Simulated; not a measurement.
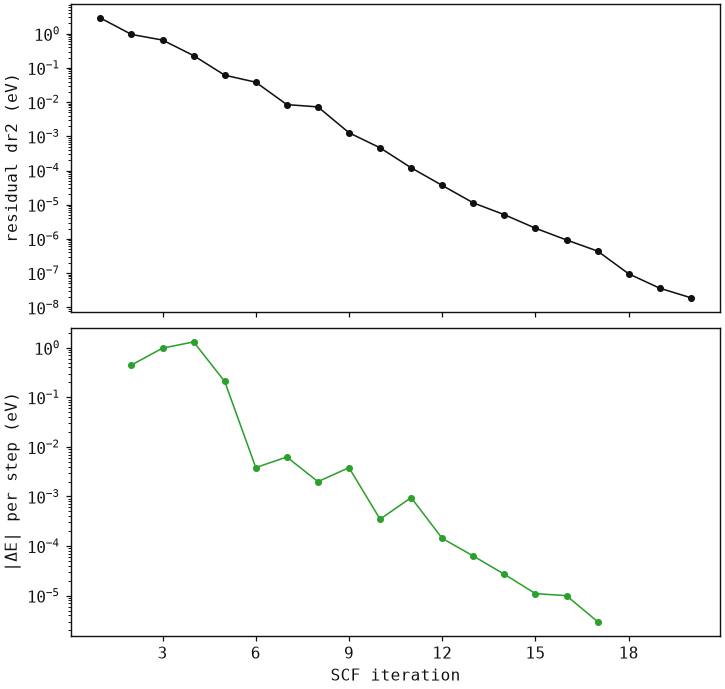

The plot shows the SCF iterations of a calculation: density residual dr2, step-to-step change of the Harris–Foulkes energy. Energy differences below 3 × 10⁻⁶ eV aren't drawn. dr2 is the charge part; the magnetisation has a residual of its own.

The run: TiCo3 (P1, 4 atoms in the cell), by the program, DFT r2SCAN, scalar-relativistic, plane waves, PAW; cutoff 600 eV, 8×8×8 k-mesh, Gaussian smearing of 0.1 eV, collinear spins.

Did the calculation converge?

It was still iterating, at step 20, when the time limit ended it. The residual is still falling at the last step (down to 1.9 × 10⁻⁸).

Cost: the r2SCAN single point behind this was stopped at its time limit after 6.2 min of wall time on one thread of virtual AMD Turin (Zen 5). Shared host; development build.
